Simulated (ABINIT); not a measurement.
# BeSe (F-43m): how ε∞ follows the gap

The empty bands of BeSe (F-43m) are shifted up rigidly by Δ, and ε∞ is computed for each shift.

The structure is cubic, space group F-43m (No. 216). Conventional cell: a = 5.070 Å, b = 5.070 Å, c = 5.070 Å, α = 90.00°, β = 90.00°, γ = 90.00°. Se on site c is surrounded by 4 Be at 2.20 Å. Be on site a has 4 Se at 2.20 Å as nearest neighbours.

Method: ABINIT 10.8.3, PBE, independent particles, k-mesh 11×11×11, Lorentzian half width 0.04 eV.

Launch of the response step: `optic optic.abi`. The series took 64 s in all, its band step included, on 4 threads of Intel(R) Xeon(R) Processor @ 2.70GHz, on a shared host.

```
Δ (eV)     ε∞
  0.00  6.434
  0.40  6.135
  0.80  5.868
  1.20  5.629
  1.60  5.413
  2.00      ?
```

With one effective transition at E₀ and fixed dipole strength, ε∞ − 1 = A/(E₀ + Δ), so 1/(ε∞ − 1) is linear in Δ.

Working, on the rows shown:

| x = Δ (eV) | y = 1/(ε∞ − 1) |
| --- | --- |
| 0 | 0.184026 |
| 0.4 | 0.194742 |
| 0.8 | 0.205423 |
| 1.2 | 0.216029 |
| 1.6 | 0.226603 |

Means: x̄ = 0.8, ȳ = 0.20536. Σ(x − x̄)(y − ȳ) = 0.04258, Σ(x − x̄)² = 1.6. Slope = 0.04258 / 1.6 = 0.02661; intercept = ȳ − slope · x̄ = 0.18408. Turned back into ε∞, the line misses the rows shown by at most 0.0015.

**Question.** What does the fit predict for the withheld row, and how well does it do?

**Answer.** At x = 2 the line gives y = 0.2373, that is 5.214. The run gave 5.216, so the extrapolation is off by 0.0019, 0.2 % of the range in the table.

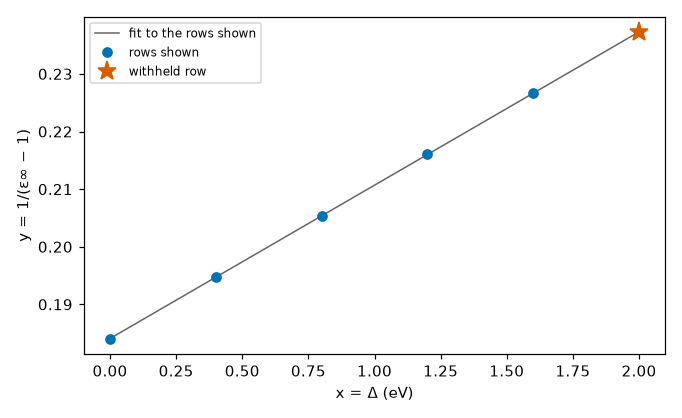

Refitted with all rows, the slope is 0.02657 and the intercept 0.1841. These give E₀ = intercept/slope = 6.9 eV. Over the first step ε∞ falls by 12 % per eV. The cell comes from an older database entry, whose edges can be off by a per cent or so. Excitons are left out and so are local fields; PBE gaps are as a rule too small. The values come from a sum over the points of one k-mesh and carry its error, which grows as the direct gap shrinks. Spin-orbit coupling is left out.

[Logs are printed without paths, hosts, clocks, repeated set-up lines and the standing remarks that a program may print on its own settings, such as how far it seeks lower states.]
